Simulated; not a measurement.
## Computing U for Cr in Cr (Chromium)

Aim: a Hubbard U for Cr in Cr (Chromium) from linear response, and how it converges.

Calculated with an electronic-structure code; functionals named at each step; plane waves, collinear spin, no spin–orbit coupling.

**1. The starting structure**

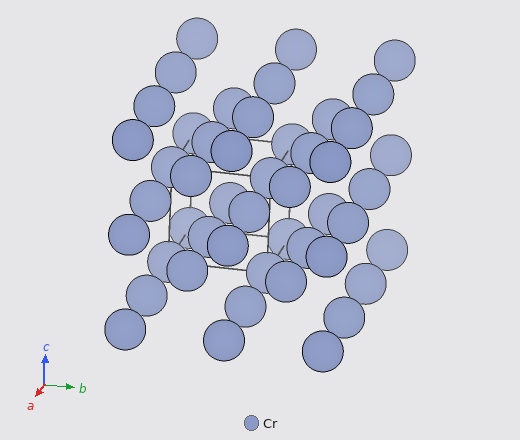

The cell as given, slightly off an axis (chromium light blue). 3×2×2 cells are drawn. This picture shows the conventional cell, with its axes. Some periodic images of atoms are drawn too.

**2. The magnetic state**

The response depends on the magnetic state, so a state is chosen first.

3 starts were run under PBE; the lowest per atom is taken, and its run is shown. Energies are taken at zero occupation width.

input.yaml

```yaml
crystal:
  lattice:
    - [-2.8839, 2.8839, 2.8839]
    - [0.0, 0.0, 2.8839]
    - [0.0, 2.8839, 0.0]
  atoms:
    - { symbol: Cr, position: [0.0, 0.0, 0.0], spin: 2.5 }
    - { symbol: Cr, position: [0.5, 0.0, 0.0], spin: -2.5 }
magnetization:
  spin_polarized: true
kpoints:
  mp_grid: { grid: [19, 19, 19] }
hamiltonian:
  xc: pbe
scf:
  occupations: { method: fermi_dirac, width: 0.09 }
output:
  eigenvalues: true
  write_density: true
  write_potential: true
  elf: true
  volumetric_format: npy
```

Run with:

```sh
> dft run input.yaml --threads 4 --pin off --max-ram 8192MiB --backend cpu --events-out ev --progress --plain --runs-dir out
```

Numbers of over 12 decimals in the logs are rounded to 6 here.

Output:

```text
Engine: dft, aarch64-unknown-linux-gnu
Pseudopotentials: kind: paw
Pseudopotential: Cr, paw, valence charge 14, recommended cutoff 420 eV (normal), Cr.paw
Functional definition: PBE
  parameter kappa = 0.804
  parameter beta = 0.066725
  exchange = pbe_x(kappa = kappa, mu = beta*pi^2/3)
  correlation = pbe_c(beta = beta)
Crystal: 2 atoms, lattice volume = 23.985 Å³
Basis set: ecut = 420 eV, 461 PW (Γ)
Bands: 21, of which v1, the nominal top of the filled ones, is band 14 counted from 1 (13 counted from 0)
Symmetry: 48 space group operations
Space group: Pm-3m (ITA 221), of the structure as read, at distance tolerance 2.9e-5 Å
Magnetic group: BNS 221.97 (UNI 1599), of the structure as read, at distance tolerance 2.9e-5 Å
k-points: 220 of 6859
Non-local potential: Cr, projectors of the file, l = 0: 3, l = 1: 2, l = 2: 3, l = 3: 1
PAW form: soft (Blöchl's): semilocal exchange-correlation on the pseudo side does not see the compensation charge
PAW one-centre angular grid: Cr, 590 points (default); XC on 64 Gauss nodes
Initial density: superposition of atomic densities (chi_scale 0.1, normalization cell)
Starting moments: Σ|m| = 5 μB on 2 of 2 sites
Starting magnetic order: antiferromagnet; a translation exchanges its spin sublattices: spin-degenerate at every k-point
Initial wavefunctions: pseudopotential atomic-orbital guess
Functional: x = pbe(κ = 0.804, μ = 0.219515), c = pbe(β = 0.066725)
[...]
the search or the solves at the SCF's close seem to have found levels that the self-consistency loop had missed (the run counts 2). By its estimate they hold under 1e-12 electrons; where the run keeps them, the occupations were computed again with them
SCF converged after 10 iterations
Magnetization: 0.0000 μB (14.0000 up, 14.0000 down)
Absolute magnetization: 2.3836 μB (∫|ρ↑−ρ↓|)
Spin contamination: 0.5177 ħ² per cell (⟨S²⟩ above its minimum at these occupations)
Per-site moments (μB) at R_I (Å): [(1.111692, 1.030231), (-1.111692, 1.030231)]
Free energy (F): -6755.503092 eV
Harris-Foulkes:  -6755.503092 eV  (|F-HF|=1.03e-9)
Internal energy: -6755.481955 eV  (E = F + TS)
E sigma→0 (E₀):  -6755.492523 eV
Entropy (-TS):   -0.021137 eV (-10.568 meV/atom)
Fermi energy:    18.588137 eV
--- Per-component energies (eV) ---
  E_band       = -309.165728
  E_kinetic    = 685.359075
  E_local      = -2417.595663  (includes V_loc(G=0)·N_el)
  E_nonlocal   = 157.431756
  E_hartree    = 1050.688203
  E_xc         = -279.887189
  E_vxc        = -357.054953  (∫ρ·V_xc dr)
  E_paw        = -2389.940860  (= ΣΔE_a)
  E_vpaw       = -478.685489  (= ΣTr[D̂ρ^β])
  E_aug_tail   = 0.000784  (compensation charges beyond the density's cutoff)
  E_ewald      = -3561.538060
  E_smearing   = -0.021137  (= −TS)
  E_closure    = 0.000000  (closes the sum)
  Σ components = -6755.503092   (vs F -6755.503092, Δ=0.00e0)
--- Band table (eV; the first three rows and the last of 440) ---
  k-point 0 ↑: bands = [... 10 lower, 14.5321, 17.7342, 17.7342, 17.7342, 19.8443, 19.8443, 21.1817, 21.1817, ... 3 higher]
  k-point 1 ↑: bands = [... 10 lower, 14.5967, 17.6910, 17.7241, 17.8051, 19.7934, 19.8475, 20.9778, 21.0260, ... 3 higher]
  k-point 2 ↑: bands = [... 10 lower, 14.7893, 17.5673, 17.6821, 18.0050, 19.6693, 19.8582, 20.4584, 20.6027, ... 3 higher]
  k-point 219 ↓: bands = [... 10 lower, 16.5349, 17.4430, 17.7777, 17.7777, 18.7551, 18.8736, 18.8736, 20.0020, ... 3 higher]
```

The job ended after 3.4 s (4 threads of Arm Neoverse V2, shared host; peak memory 0.47 GiB; 12 s of CPU time).

| start | atoms | final state | energy (meV an atom) |
| --- | --- | --- | --- |
| parallel + | 1 | non-magnetic | 23.2 |
| compensated q=(1/2,1/2,1/2) +− | 2 | antiferromagnetic | 0.0 |
| compensated q=(0,0,1/2) +− | 2 | non-magnetic | 22.2 |

Spin moment in the sphere by atom:

| atom | spin moment in the sphere (μB) |
| --- | --- |
| Cr1 | 1.11 |
| Cr2 | -1.11 |

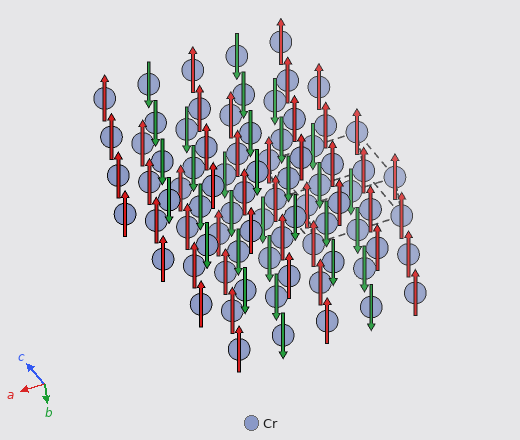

Spin moment in the sphere as arrows, the longest 1.11 μB. Up and down stand for the sign. Arrows give size and sign along the axis of quantisation, drawn up and down the page. The two directions have two colours. 2×3×3 cells are drawn. Some periodic images of atoms are drawn too.

Spin density of the compensated q=(1/2,1/2,1/2) +− start:

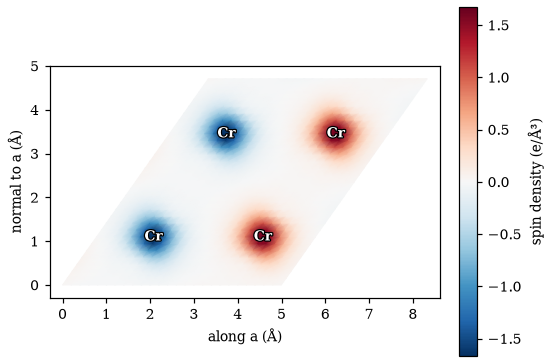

Spin density in the ac plane at fractional y = 0.000, with atoms of Cr within 0.2 Å of it. The map starts off the cell's origin, so that atoms lie inside it.

**3. PBE**

A run without U, to see what the plain functional makes of this start.

input.yaml

```yaml
crystal:
  lattice:
    - [-2.8839, 2.8839, 2.8839]
    - [0.0, 0.0, 2.8839]
    - [0.0, 2.8839, 0.0]
  atoms:
    - { symbol: Cr, position: [0.0, 0.0, 0.0], spin: 1.2 }
    - { symbol: Cr, position: [0.5, 0.0, 0.0], spin: -1.2 }
magnetization:
  spin_polarized: true
kpoints:
  mp_grid: { grid: [20, 20, 20] }
hamiltonian:
  xc: pbe
scf:
  occupations: { method: fermi_dirac, width: 0.1 }
output:
  eigenvalues: true
```

Output:

```text
[...]
Crystal: 2 atoms, lattice volume = 23.985 Å³
Basis set: ecut = 420 eV, 461 PW (Γ)
Bands: 20, of which v1, the nominal top of the filled ones, is band 14 counted from 1 (13 counted from 0)
Symmetry: 48 space group operations
[...]
k-points: 286 of 8000
[...]
Starting moments: Σ|m| = 2.4 μB on 2 of 2 sites
[...]
SCF iter   1: F=—  HF=-6760.488445 eV  |F-HF|=—  |Δ(HF+E_count)|=         —  Δρ=1.40e-1 (↑1.40e-1 ↓1.40e-1)  dr2=1.13e1  dr2_m=1.18e0  M=0.000 μB ∫|m|=0.481 μB  β_m=0.30  ethr=3.10e-3  ⟨swp⟩=3.5  Hψ=19373  notcnv=0
[...]
SCF iter  11: F=-6755.505767 eV  HF=-6755.505767 eV  |F-HF|=2.91e-11  |Δ(HF+E_count)|=  3.42e-10  Δρ=2.63e-7 (↑2.63e-7 ↓2.63e-7)  dr2=3.66e-11  dr2_m=3.72e-12  M=0.000 μB ∫|m|=2.367 μB  ethr=1.00e-12  ⟨swp⟩=1.0  Hψ=14686  notcnv=0
SCF 1 converged in 11 iterations: F = -6755.505767 eV  dr2 = 3.66e-11
[...]
SCF converged after 11 iterations
Magnetization: 0.0000 μB (14.0000 up, 14.0000 down)
Absolute magnetization: 2.3671 μB (∫|ρ↑−ρ↓|, with the PAW one-centre terms)
[...]
Per-site moments (μB) at R_I (Å): [(1.104012, 1.030231), (-1.104012, 1.030231)]
Free energy (F): -6755.505767 eV
[...]
Internal energy: -6755.478526 eV  (E = F + TS)
E sigma→0 (E₀):  -6755.492147 eV
Entropy (-TS):   -0.027241 eV (-13.621 meV/atom)
Fermi energy:    18.591729 eV
[...]
--- Band table (eV; the first three rows and the last of 572) ---
  k-point 0 ↑: bands = [... 10 lower, 14.5321, 17.7349, 17.7349, 17.7349, 19.8431, 19.8431, 21.1793, 21.1793, ... 2 higher]
  k-point 1 ↑: bands = [... 10 lower, 14.5903, 17.6958, 17.7258, 17.7990, 19.7969, 19.8460, 20.9945, 21.0385, ... 2 higher]
  k-point 2 ↑: bands = [... 10 lower, 14.7643, 17.5834, 17.6892, 17.9814, 19.6820, 19.8555, 20.5164, 20.6517, ... 2 higher]
  k-point 285 ↓: bands = [... 10 lower, 16.0539, 16.7851, 16.7851, 16.7851, 19.7216, 19.7216, 20.6766, 20.6766, ... 2 higher]
```

It took 3.9 s on 4 threads; peak memory 0.5 GiB.

Numbers from this step:

- magnetization: 0 μB
- final state: antiferromagnetic
- largest moment: 1.104 μB

**4. PBE, one cell**

The cheapest recipe shifts the site in the one cell.

input.yaml: that of step 3 with these lines changed.

```diff
@@ -11,5 +11,8 @@
 kpoints:
-  mp_grid: { grid: [20, 20, 20] }
+  mp_grid: { grid: [13, 13, 13] }
 hamiltonian:
   xc: pbe
+  hubbard:
+    sites: [{ species: Cr, l: d, u_eff: linear-response }]
+    projectors: ortho-atomic
 scf:
```

Output:

```text
[...]
davidson cushion auto → off  (block headroom 6 ≥ Hubbard manifold empty extent 5; pin scf.eigensolver.cushion to override)
LR-U cycle 1: input U_eff = [0.000, 0.000] eV
Crystal: 2 atoms, lattice volume = 23.985 Å³
Basis set: ecut = 420 eV, 461 PW (Γ)
Bands: 20, of which v1, the nominal top of the filled ones, is band 14 counted from 1 (13 counted from 0)
Symmetry: 48 space group operations
[...]
k-points: 84 of 2197
[...]
Starting moments: Σ|m| = 2.4 μB on 2 of 2 sites
[...]
iter 1 solved again at ethr=4.18e-2 eV; its pass at ethr=1.00e-1 eV (dr2=1.17e1 eV) is discarded
[...]
SCF iter   8: F=—  HF=-6755.501935 eV  |F-HF|=—  |Δ(HF+E_count)|=   5.73e-4  Δρ=1.04e-3 (↑1.04e-3 ↓1.04e-3)  dr2=3.86e-6  dr2_m=2.37e-4  M=0.000 μB ∫|m|=2.080 μB  β_m=0.30  ethr=1.06e-7  ⟨swp⟩=4.0  Hψ=4392  notcnv=0
[...]
spin-set hold released at iteration 8 (site moments contracting): the magnetisation degrees of freedom join the quasi-Newton model from the next iteration; the mixer history was flushed
SCF iter   9: F=—  HF=-6755.502946 eV  |F-HF|=—  |Δ(HF+E_count)|=   1.01e-3  Δρ=1.33e-3 (↑1.33e-3 ↓1.33e-3)  dr2=2.00e-6  dr2_m=3.89e-4  M=0.000 μB ∫|m|=2.092 μB  β_m=0.45  ethr=1.38e-8  ⟨swp⟩=4.1  Hψ=4658  notcnv=0
[...]
SCF iter  18: F=-6755.505759 eV  HF=-6755.505759 eV  |F-HF|=1.82e-12  |Δ(HF+E_count)|=  6.34e-10  Δρ=1.91e-7 (↑1.91e-7 ↓1.91e-7)  dr2=3.29e-12  dr2_m=5.79e-12  M=0.000 μB ∫|m|=2.372 μB  ethr=1.43e-12  ⟨swp⟩=4.0  Hψ=4632  notcnv=0
Converged-ψ floor refinement (derivative, response, wavefunction or occupation consumer): ⟨swp⟩=2.0  Hψ=2930  notcnv=0
SCF 1 converged in 18 iterations: F = -6755.505759 eV  dr2 = 3.29e-12
[...]
Starting moments: Σ|m| = 2.4 μB on 2 of 2 sites; this step starts from the density that it was given
[...]
the translation (0.5, 0, 0) carries every atom to within crystal.symmetry.tolerance of an atom of its element with the starting moment reversed, but both spin channels are solved: the Hamiltonian holds a term that the translation does not carry onto itself
[...]
eigensolver tolerance schedule calibrated: the retry pair's looser diagonalisation under-reported the residual by θ = 0.33 (0.11/decade); ethr = c·dr2/N_el runs at the constant in force after the calibration composes with the one it found (an armed cap, an earlier calibration), c = 7.7e-2
[...]
SCF 2 converged in 11 iterations: F = -6755.441009 eV  dr2 = 8.21e-12
[...]
SCF 3 converged in 11 iterations: F = -6755.570536 eV  dr2 = 9.37e-12
LR-U cycle 1: largest |computed − input| of the U and V asked for = 5.0658 eV
LR-U result after 1 cycle(s), on one cell, whose images are shifted too, at d_alpha = 0.0125 eV:
  orbit [0]: n₀ = 5.1811, χ₀ = -1.1217 eV⁻¹, χ = -0.1683 eV⁻¹, U = 5.066 eV, projected Ū = 5.066 eV over the magnetic orbit of site 0 (written back: yes)
[...]
Signs of the perturbation — the screened responses to the two lie 0.01 % off their mean on orbit [0]
[...]
SCF 4 converged in 13 iterations: F = -6748.494859 eV  dr2 = 1.92e-9
SCF converged after 13 iterations
Magnetization: 0.0000 μB (14.0000 up, 14.0000 down)
Absolute magnetization: 7.6069 μB (∫|ρ↑−ρ↓|)
[...]
Per-site moments (μB) at R_I (Å): [(3.514389, 1.030231), (-3.514389, 1.030231)]
Free energy (F): -6748.494859 eV
[...]
Internal energy: -6748.481207 eV  (E = F + TS)
E sigma→0 (E₀):  -6748.488033 eV
Entropy (-TS):   -0.013652 eV (-6.826 meV/atom)
Fermi energy:    19.823482 eV
[...]
--- Band table (eV; the first three rows and the last of 168) ---
  k-point 0 ↑: bands = [... 10 lower, 13.7795, 16.4162, 16.4162, 16.4162, 22.9348, 22.9348, 24.9526, 24.9526, ... 2 higher]
  k-point 1 ↑: bands = [... 10 lower, 13.9026, 16.3236, 16.3514, 16.4167, 22.8445, 22.9279, 24.5429, 24.5653, ... 2 higher]
  k-point 2 ↑: bands = [... 10 lower, 14.2664, 16.0683, 16.1736, 16.3740, 22.6652, 22.8951, 23.6449, 23.9555, ... 2 higher]
  k-point 83 ↓: bands = [... 10 lower, 15.7062, 15.7062, 16.0075, 16.6980, 20.2117, 21.5902, 22.9262, 22.9262, ... 2 higher]
Occupation matrices written to <dir>
```

Run time: 7.2 s. Hardware: 4 threads; peak memory 0.4 GiB.

Bare and screened response, and U:

| site | electrons | χ₀ (1/eV) | χ (1/eV) | U (eV) |
| --- | --- | --- | --- | --- |
| Cr1 | 5.181 | -1.122 | -0.1683 | 5.07 |
| Cr2 | 5.181 | -1.122 | -0.1683 | 5.07 |

For Cr1 the on-site elements alone give 1/χ₀ − 1/χ = 5.05 eV, the inverses of the full matrices 3.05 eV, and the program reports 5.07 eV, after an interpolation towards a dense mesh that it makes on unshifted meshes and on single cells of several shells. The state, moments and gap printed next belong to the closing SCF at this U.

Numbers from this step:

- magnetization: 0 μB
- final state: antiferromagnetic
- largest moment: 3.514 μB

U on Cr is 5.07 eV. All images of the site are shifted together here, so the value is not converged.

**5. PBE, q-mesh 3×3×3**

A mesh of wavevectors stands for a supercell in which the shifted site is farther from its images.

input.yaml: that of step 4 with these lines changed.

```diff
@@ -11,3 +11,3 @@
 kpoints:
-  mp_grid: { grid: [13, 13, 13] }
+  mp_grid: { grid: [15, 15, 15] }
 hamiltonian:
@@ -17,2 +17,3 @@
     projectors: ortho-atomic
+    lr: { qmesh: [3, 3, 3] }
 scf:
```

Output:

```text
[...]
LR-U cycle 1: input U_eff = [0.000, 0.000] eV
Crystal: 2 atoms, lattice volume = 23.985 Å³
Basis set: ecut = 420 eV, 461 PW (Γ)
Bands: 20, of which v1, the nominal top of the filled ones, is band 14 counted from 1 (13 counted from 0)
Symmetry: 48 space group operations
[...]
k-points: 120 of 3375
[...]
Starting moments: Σ|m| = 2.4 μB on 2 of 2 sites
[...]
SCF iter  18: F=-6755.505668 eV  HF=-6755.505668 eV  |F-HF|=0.00e0  |Δ(HF+E_count)|=  8.00e-11  Δρ=2.53e-8 (↑2.53e-8 ↓2.53e-8)  dr2=1.77e-13  dr2_m=9.43e-14  M=0.000 μB ∫|m|=2.374 μB  ethr=1.00e-12  ⟨swp⟩=2.7  Hψ=4292  notcnv=0
SCF 1 converged in 18 iterations: F = -6755.505668 eV  dr2 = 1.77e-13
[...]
LR-U reference ψ shed before the perturbed-orbit SCFs — 0.03 GiB of wavefunction and exchange-operator storage released
NSCF: frozen V_eff on 120 k-points
[...]
DFPT response loops at q = (0, 0, 0.333333) (fractional): preconditioner auto → Kerker (q_TF=auto, 2.800 Å⁻¹) (partly filled bands, converged f_vac=0.000); β = 1.00, the filter's whole step (`scf.mixing.beta` (0.30) is not read by the response loops under this deck's `scf.mixing.preconditioner`; to damp them name `kerker` or `kerker_dos`, under which they read `scf.mixing.beta`, and type it under 1.00, their step now; both keys bind the ground state too); Broyden in place of MSR1
[...]
LR-U cycle 1: largest |computed − input| of the U and V asked for = 4.3183 eV
LR-U result after 1 cycle(s), on the 3×3×3 q mesh at shift [0, 0, 0]:
[...]
q = [0.0000, 0.0000, 0.0000], weight 0.0370: sites [0] shifted on 120 pairs of k-points with 30 bands, 9 passes, the loops' stops and last bands leave some 2.2e-5 eV⁻¹ in χ
[...]
SCF 2 converged in 14 iterations: F = -6749.113556 eV  dr2 = 4.97e-11
SCF converged after 14 iterations
Magnetization: 0.0000 μB (14.0000 up, 14.0000 down)
Absolute magnetization: 7.3535 μB (∫|ρ↑−ρ↓|, with the PAW one-centre terms)
[...]
Per-site moments (μB) at R_I (Å): [(3.397071, 1.030231), (-3.397071, 1.030231)]
Free energy (F): -6749.113556 eV
[...]
Internal energy: -6749.100720 eV  (E = F + TS)
E sigma→0 (E₀):  -6749.107138 eV
Entropy (-TS):   -0.012836 eV (-6.418 meV/atom)
Fermi energy:    19.617570 eV
[...]
--- Band table (eV; the first three rows and the last of 240) ---
  k-point 0 ↑: bands = [... 10 lower, 14.0232, 16.6559, 16.6559, 16.6559, 22.4896, 22.4896, 24.4145, 24.4145, ... 2 higher]
  k-point 1 ↑: bands = [... 10 lower, 14.1169, 16.5909, 16.6057, 16.6656, 22.4194, 22.4879, 24.1179, 24.1187, ... 2 higher]
  k-point 2 ↑: bands = [... 10 lower, 14.3949, 16.4001, 16.4646, 16.6618, 22.2657, 22.4794, 23.4061, 23.5683, ... 2 higher]
  k-point 119 ↓: bands = [... 10 lower, 15.9184, 15.9873, 15.9873, 16.9740, 20.2331, 21.0733, 22.4000, 22.4000, ... 2 higher]
Occupation matrices written to <dir>
```

Run time: 2.4 min. Hardware: 4 threads; peak memory 1.9 GiB.

Bare and screened response, and U:

| site | electrons | χ₀ (1/eV) | χ (1/eV) | U (eV) |
| --- | --- | --- | --- | --- |
| Cr1 | 5.182 | -1.359 | -0.2016 | 4.32 |
| Cr2 | 5.182 | -1.359 | -0.2016 | 4.32 |

For Cr1 the on-site elements alone give 1/χ₀ − 1/χ = 4.22 eV, the inverses of the full matrices 4.23 eV, and the program reports 4.32 eV, after an interpolation towards a dense mesh that it makes on unshifted meshes and on single cells of several shells. The state, moments and gap printed next belong to the closing SCF at this U.

This step gave:

- magnetization: 0 μB
- final state: antiferromagnetic
- largest moment: 3.397 μB

U on Cr is 4.32 eV here against 5.07 eV (-15 %) in the run that differs in the way the response is sampled and in its k-mesh (PBE, one cell), at 21 times its CPU time.

**6. PBE, one cell**

This input is changed on purpose, to see how the response run answers a poor choice.

input.yaml, the sections that differ from step 5:

```yaml
kpoints:
  mp_grid: { grid: [19, 19, 19] }
hamiltonian:
  xc: pbe
  hubbard:
    sites: [{ species: Cr, l: d, u_eff: linear-response }]
    projectors: ortho-atomic
    lr: { max_cycles: 5 }
scf:
  occupations: { method: fermi_dirac, width: 0.1 }
  max_iter: 100
# crystal, magnetization, output: as in step 5
```

Output:

```text
Error: inconsistent input (hamiltonian.hubbard.lr, hamiltonian.hubbard.sites[].u_eff, hamiltonian.hubbard.v[].v): tol/max_cycles/mixing control the self-consistent fixed-point loop, which the one-shot `linear-response` keyword does not run (on `qmesh` it reads tol unless dr2_threshold is set) — spell `self-consistent` on the computed `u_eff:` / `v:` or unset them
```

Wall time 0.05 s (4 threads); peak memory 0.069 GiB.

The input was rejected at the start.

The program's message: “Error: inconsistent input (hamiltonian.hubbard.lr, hamiltonian.hubbard.sites[].u_eff, hamiltonian.hubbard.v[].v): tol/max_cycles/mixing control the self-consistent fixed-point loop, which the one-shot …”

The fault put into the input: cycles asked of a one-shot U.

**7. PBE, shifted q-mesh 3×3×3**

A mesh of wavevectors stands for a supercell in which the shifted site is farther from its images; shifted off q = 0, it leaves out the wavevector at which all images move together.

input.yaml, the sections that differ from step 6:

```yaml
kpoints:
  mp_grid: { grid: [18, 18, 18] }
hamiltonian:
  xc: pbe
  hubbard:
    sites: [{ species: Cr, l: d, u_eff: linear-response }]
    projectors: ortho-atomic
    lr: { qmesh: [3, 3, 3], qmesh_shift: [0.5, 0.5, 0.5] }
scf:
  occupations: { method: fermi_dirac, width: 0.1 }
# crystal, magnetization, output: as in step 6
```

Output:

```text
[...]
LR-U cycle 1: input U_eff = [0.000, 0.000] eV
Crystal: 2 atoms, lattice volume = 23.985 Å³
Basis set: ecut = 420 eV, 461 PW (Γ)
Bands: 20, of which v1, the nominal top of the filled ones, is band 14 counted from 1 (13 counted from 0)
Symmetry: 48 space group operations
[...]
k-points: 220 of 5832
[...]
Starting moments: Σ|m| = 2.4 μB on 2 of 2 sites
[...]
k-point 1 ↑: bands = [... 10 lower, 14.0842, 16.6036, 16.6139, 16.6560, 22.4506, 22.4992, 24.2131, 24.2174, ... 2 higher]
  k-point 2 ↑: bands = [... 10 lower, 14.2780, 16.4688, 16.5135, 16.6613, 22.3297, 22.4943, 23.6794, 23.7604, ... 2 higher]
  k-point 219 ↓: bands = [... 10 lower, 14.3069, 18.2361, 18.2361, 19.4317, 19.4317, 19.4317, 25.0343, 25.0343, ... 2 higher]
Occupation matrices written to <dir>
[key lines of the parts left out:]
SCF converged after 14 iterations
Magnetization: 0.0000 μB (14.0000 up, 14.0000 down)
Free energy (F): -6749.082854 eV
Fermi energy:    19.614969 eV
```

The job ended after 4 min (4 threads; peak memory 3.2 GiB).

Site by site:

| site | electrons | χ₀ (1/eV) | χ (1/eV) | U (eV) |
| --- | --- | --- | --- | --- |
| Cr1 | 5.182 | -1.372 | -0.2017 | 4.34 |
| Cr2 | 5.182 | -1.372 | -0.2017 | 4.34 |

For Cr1 the on-site elements alone give 1/χ₀ − 1/χ = 4.23 eV, the inverses of the full matrices 4.34 eV, and the program reports 4.34 eV. The state, moments and gap printed next belong to the closing SCF at this U.

Numbers from this step:

```yaml
magnetization: 0 μB
final_state: antiferromagnetic
largest_moment: 3.398 μB
```

U on Cr is 4.34 eV here against 4.32 eV (+0.6 %) in the run that differs in the way the response is sampled and in its k-mesh (PBE, q-mesh 3×3×3), at 1.7 times its CPU time. Only one of the two values carries the program's interpolation, which is part of the difference.

[end of part 1 of 2]

[Logs and program files are shortened in this print: banners, set-up blocks, solver, clock and traceback lines can be left out without a mark of their own.]

[Logs are printed without paths, hosts, clocks, repeated set-up lines and the standing remarks that a program may print on its own settings, such as how far it seeks lower states.]

[Hosts, paths, dates, database ids (printed as entryN), source tags and the programs' standing remarks are cut or masked in the printed files.]

[Where a cell is said to come from a database of computed structures, the database is the Materials Project.]
